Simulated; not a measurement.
# C₂H₅ClSSi: a spread of methods and bases, part 2 of 2

Gaussian basis; the settings change from run to run. Earlier steps stand in the parts before.

### 7 LC-wPBE/def2-mTZVPP

Set apart from the defaults: atoms shaken by 0.15 Å.

The input, in.yaml:

```yaml
crystal:
  periodic: [false, false, false]
  atoms:
    - {symbol: C, position_ang: [-1.142919, 0.220113, -0.439991]}
    - {symbol: C, position_ang: [-0.378818, 1.025539, 0.212457]}
    - {symbol: Si, position_ang: [0.964457, -0.207715, 0.672114]}
    - {symbol: S, position_ang: [0.916692, -2.296090, 0.621268]}
    - {symbol: Cl, position_ang: [2.832445, 0.295223, 0.158884]}
    - {symbol: H, position_ang: [-1.565455, -0.418019, -0.548582]}
    - {symbol: H, position_ang: [-2.101788, 0.670100, -1.318545]}
    - {symbol: H, position_ang: [-0.083333, 1.962026, -0.457633]}
    - {symbol: H, position_ang: [0.819051, 0.322514, 2.310231]}
    - {symbol: H, position_ang: [0.733726, -2.130123, -0.758526]}
basis:
  gaussian: {orbitals: def2-mTZVPP}
hamiltonian: {xc: {name: LC-wPBE}}
output: {forces: true}
```

Launch:

```bash
$ dft run in.yaml --threads 4 --pin off --events-out ev --progress --plain --max-ram 10444MiB
```

Log (excerpt; [...] marks lines left out):

```text
Functional definition: LC-wPBE
  name "LC-wPBE"
  cite "Vydrov & Scuseria, J. Chem. Phys. 125, 234109 (2006) doi:10.1063/1.2409292"
  cite "Heyd & Scuseria, J. Chem. Phys. 120, 7274 (2004) doi:10.1063/1.1668634"
  cite "Ernzerhof & Perdew, J. Chem. Phys. 109, 3313 (1998) doi:10.1063/1.476928"
  cite "Perdew, Burke & Ernzerhof, Phys. Rev. Lett. 77, 3865 (1996) doi:10.1103/PhysRevLett.77.3865"
  parent pbe
[...]
1412 factors; their error is unknown
493 factors; integrals over basis functions are off by at most 1.9e-5 eV
[...]
mean field -33375.89846350 eV, -1226.5416455371 hartree, gradient 7.3e-5 eV, S^2 0.000000; 0 other end points of the search recorded, 0 dependent functions left out
[...]
reference -33375.89846351 eV, -1226.5416455374 hartree; 32, 32 occupied and 112, 112 virtual orbitals, 1412 factors
Total energy: -33375.89846351 eV, -1226.5416455374 hartree
Atom 0 at    -1.142919     0.220113    -0.439991 Å, force     7.469215    25.828476    -1.486309 eV/Å
Atom 1 at    -0.378818     1.025539     0.212457 Å, force     4.069051     0.620686    -3.362921 eV/Å
Atom 2 at     0.964457    -0.207715     0.672114 Å, force    -0.564392     2.647174     6.018721 eV/Å
Atom 3 at     0.916692    -2.296090     0.621268 Å, force    -0.900587     0.286219    -1.839776 eV/Å
Atom 4 at     2.832445     0.295223     0.158884 Å, force     0.821470     0.581538    -0.801579 eV/Å
Atom 5 at    -1.565455    -0.418019    -0.548582 Å, force   -13.847900   -26.367614    -1.830865 eV/Å
Atom 6 at    -2.101788     0.670100    -1.318545 Å, force     2.812406     0.173344     1.874807 eV/Å
Atom 7 at    -0.083333     1.962026    -0.457633 Å, force    -0.899019    -1.436889     2.324852 eV/Å
Atom 8 at     0.819051     0.322514     2.310231 Å, force     0.795000    -1.636051    -2.036738 eV/Å
Atom 9 at     0.733726    -2.130123    -0.758526 Å, force     0.244755    -0.696883     1.139808 eV/Å
Dipole moment:    -0.302671    -0.078657    -0.473437 e Å
```

It took 0.95 s on 4 threads of AMD EPYC 9R45, shared host.

Largest force 29.839 eV/Å, dipole 2.73 D.

### 8 SPW92/def2-TZVP

Options: charge -1, multiplicity 2, high accuracy.

The input, in.yaml:

```yaml
crystal:
  periodic: [false, false, false]
  atoms:
    - {symbol: C, position_ang: [-1.456469, 0.348788, -0.696493]}
    - {symbol: C, position_ang: [-0.365972, 0.901949, -0.174461]}
    - {symbol: Si, position_ang: [0.902550, -0.039807, 0.788410]}
    - {symbol: S, position_ang: [0.680177, -2.143369, 0.591824]}
    - {symbol: Cl, position_ang: [2.750618, 0.602087, 0.143007]}
    - {symbol: H, position_ang: [-1.663060, -0.712234, -0.589655]}
    - {symbol: H, position_ang: [-2.188192, 0.932327, -1.247757]}
    - {symbol: H, position_ang: [-0.201422, 1.970043, -0.308475]}
    - {symbol: H, position_ang: [0.838160, 0.213165, 2.245256]}
    - {symbol: H, position_ang: [0.786710, -2.124148, -0.748653]}
basis:
  gaussian: {orbitals: def2-TZVP}
total_charge: -1
magnetization: {spin_polarized: true, initial_magnetization: 1}
hamiltonian: {xc: {name: SPW92}}
accuracy: high
output: {forces: true}
```

Launched as before.

Log (excerpt; [...] marks lines left out):

```text
Functional definition: SPW92
  name "SPW92"
  cite "Dirac, Proc. Camb. Phil. Soc. 26, 376 (1930) doi:10.1017/S0305004100016108"
  cite "Slater, Phys. Rev. 81, 385 (1951) doi:10.1103/PhysRev.81.385"
  cite "Perdew & Wang, Phys. Rev. B 45, 13244 (1992) doi:10.1103/PhysRevB.45.13244"
[...]
3621 factors; integrals over basis functions are off by at most 2.7e-8 eV
[...]
mean field -33264.57370759 eV, -1222.4505362159 hartree, gradient 9.7e-8 eV, S^2 0.750975; 6 other end points of the search recorded, 0 dependent functions left out
[...]
reference -33264.57371133 eV, -1222.4505363536 hartree; 33, 32 occupied and 170, 171 virtual orbitals, 3621 factors
Total energy: -33264.57371133 eV, -1222.4505363536 hartree
Atom 0 at    -1.456469     0.348788    -0.696493 Å, force    -2.414915    -1.071573    -1.307138 eV/Å
Atom 1 at    -0.365972     0.901949    -0.174461 Å, force     3.051390    -0.023600     2.077046 eV/Å
Atom 2 at     0.902550    -0.039807     0.788410 Å, force    -2.072291     1.353927    -1.102963 eV/Å
Atom 3 at     0.680177    -2.143369     0.591824 Å, force    -0.319092    -0.887802     0.496270 eV/Å
Atom 4 at     2.750618     0.602087     0.143007 Å, force     1.497777     0.616354    -0.077816 eV/Å
Atom 5 at    -1.663060    -0.712234    -0.589655 Å, force    -0.171060    -0.362206     0.067203 eV/Å
Atom 6 at    -2.188192     0.932327    -1.247757 Å, force    -0.269982     0.129383    -0.263307 eV/Å
Atom 7 at    -0.201422     1.970043    -0.308475 Å, force     0.262733     0.337738    -0.019752 eV/Å
Atom 8 at     0.838160     0.213165     2.245256 Å, force     0.432097    -0.207199     0.443171 eV/Å
Atom 9 at     0.786710    -2.124148    -0.748653 Å, force     0.003343     0.114977    -0.312714 eV/Å
Dipole moment:     0.474181    -0.214043     0.054288 e Å
```

Run time: 5.5 s. Hardware: 4 threads of AMD EPYC 9R45, shared host; peak memory 1.1 GiB.

Largest force 3.691 eV/Å, ⟨S²⟩ 0.751.

### 9 r2SCAN50/def2-SVPD

This run has D4 dispersion.

Edit in.yaml of step 8 so:

```diff
@@ -14,7 +14,3 @@
 basis:
-  gaussian: {orbitals: def2-TZVP}
-total_charge: -1
-magnetization: {spin_polarized: true, initial_magnetization: 1}
-hamiltonian: {xc: {name: SPW92}}
-accuracy: high
-output: {forces: true}
+  gaussian: {orbitals: def2-SVPD}
+hamiltonian: {xc: {name: r2SCAN50}, dispersion: d4}
```

The command is unchanged.

Log (excerpt; [...] marks lines left out):

```text
Functional definition: r2SCAN50
  name "r2SCAN50"
  cite "Bursch, Neugebauer, Ehlert & Grimme, J. Chem. Phys. 156, 134105 (2022) doi:10.1063/5.0086040"
  cite "Furness, Kaplan, Ning, Perdew & Sun, J. Phys. Chem. Lett. 11, 8208 (2020) doi:10.1021/acs.jpclett.0c02405"
  cite "Furness, Kaplan, Ning, Perdew & Sun, J. Phys. Chem. Lett. 11, 9248 (2020) doi:10.1021/acs.jpclett.0c03077"
  parent r2scan
[...]
1554 factors; their error is unknown
[...]
mean field -33377.58895478 eV, -1226.6037699457 hartree, gradient 4.3e-5 eV, S^2 0.000000; 0 other end points of the search recorded, 0 dependent functions left out
reference -33377.58896673 eV, -1226.6037703850 hartree; 32, 32 occupied and 126, 126 virtual orbitals, 1554 factors
Total energy: -33377.68670896 eV, -1226.6073623456 hartree
```

It took 1.4 s on 4 threads of AMD EPYC 9R45, shared host.

### 10 PBE/6-31++G**

Edit in.yaml of step 9 so:

```diff
@@ -14,3 +14,4 @@
 basis:
-  gaussian: {orbitals: def2-SVPD}
-hamiltonian: {xc: {name: r2SCAN50}, dispersion: d4}
+  gaussian: {orbitals: "6-31++G**"}
+hamiltonian: {xc: {name: PBE}}
+output: {forces: true}
```

Same command.

Log (excerpt; [...] marks lines left out):

```text
Functional definition: PBE
  name "PBE"
  cite "Perdew, Burke & Ernzerhof, Phys. Rev. Lett. 77, 3865 (1996) doi:10.1103/PhysRevLett.77.3865"
  parent pbe
[...]
1412 factors; their error is unknown
[...]
mean field -33374.73900349 eV, -1226.4990361677 hartree, gradient 4.9e-5 eV, S^2 0.000000; 0 other end points of the search recorded, 0 dependent functions left out
[...]
reference -33374.73909601 eV, -1226.4990395676 hartree; 32, 32 occupied and 105, 105 virtual orbitals, 1412 factors
Total energy: -33374.73909601 eV, -1226.4990395676 hartree
Atom 0 at    -1.456469     0.348788    -0.696493 Å, force    -0.623613    -0.279133    -0.322377 eV/Å
Atom 1 at    -0.365972     0.901949    -0.174461 Å, force     0.574741     0.296865     0.264218 eV/Å
Atom 2 at     0.902550    -0.039807     0.788410 Å, force    -0.135009     0.050106     0.235041 eV/Å
Atom 3 at     0.680177    -2.143369     0.591824 Å, force    -0.077260    -0.454212     0.330176 eV/Å
Atom 4 at     2.750618     0.602087     0.143007 Å, force     0.553086     0.214645    -0.177869 eV/Å
Atom 5 at    -1.663060    -0.712234    -0.589655 Å, force    -0.115363    -0.349447     0.014969 eV/Å
Atom 6 at    -2.188192     0.932327    -1.247757 Å, force    -0.257636     0.175399    -0.181009 eV/Å
Atom 7 at    -0.201422     1.970043    -0.308475 Å, force     0.068659     0.354926    -0.030571 eV/Å
Atom 8 at     0.838160     0.213165     2.245256 Å, force    -0.004744     0.027496     0.242668 eV/Å
Atom 9 at     0.786710    -2.124148    -0.748653 Å, force     0.017140    -0.036645    -0.375246 eV/Å
Dipole moment:    -0.404038     0.109967    -0.194744 e Å
```

Run time: 0.75 s. Hardware: 4 threads of AMD EPYC 9R45, shared host.

Largest force 0.755 eV/Å, dipole 2.22 D.

### 11 All runs side by side

```
                level  charge  multiplicity  geometry  functions  energy (eV)    time
        wB97X-V/6-31G       0             1    shaken         67   -33382.621   1.6 s
   BHLYP/ANO-RCC-VTZP       0             1   relaxed        232   -33479.597    35 s
        r2SCAN/6-31G*       0             1   relaxed         97   -33387.665   2.9 s
CAM-B3LYP/aug-pcseg-2       0             1   relaxed        357   -33395.346   3.7 s
   revPBE/aug-cc-pVDZ       1             2    scaled        172   -33376.129    12 s
  LC-wPBE/def2-mTZVPP       0             1    shaken        144   -33375.898  0.95 s
      SPW92/def2-TZVP      -1             2   relaxed        203   -33264.574   5.5 s
   r2SCAN50/def2-SVPD       0             1   relaxed        158   -33377.687   1.4 s
        PBE/6-31++G**       0             1   relaxed        137   -33374.739  0.75 s
```

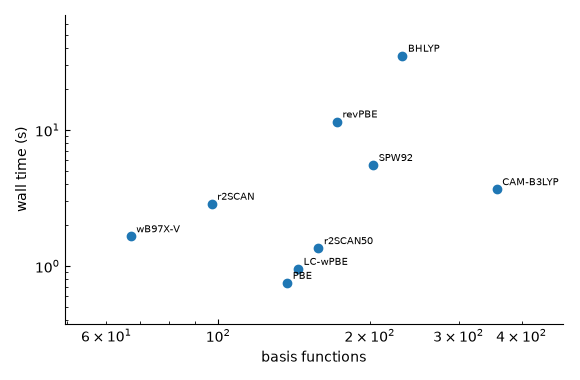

Wall time against the number of basis functions (shared host).

### 12 Summary of results

This closing draws on all 2 parts.

```
                                         quantity                     value
                                             runs                         9
                                         quickest     PBE/6-31++G**, 0.75 s
                                          slowest  BHLYP/ANO-RCC-VTZP, 35 s
spread of total energies, same state and geometry                  104.9 eV
                  dipole, same state and geometry            2.04 to 2.51 D
```

BHLYP/ANO-RCC-VTZP took 47 times as long as PBE/6-31++G**. The jobs differ in tasks and options as well as level. The totals spread over 105 eV; they can't be compared across methods or bases. Some of these runs are scalar-relativistic and others not, which shifts the totals of all-electron atoms past neon by several eV an atom and more; core potentials, where a basis has them, take the core out of the total altogether. At the PBE0-D4/def2-TZVP geometry and in the same state, the sound runs without point charges leave forces up to 0.76 eV/Å (PBE/6-31++G**), against 29.8 eV/Å where the atoms were moved. At that geometry and state the dipole changes by 23 % between the lowest and highest value.
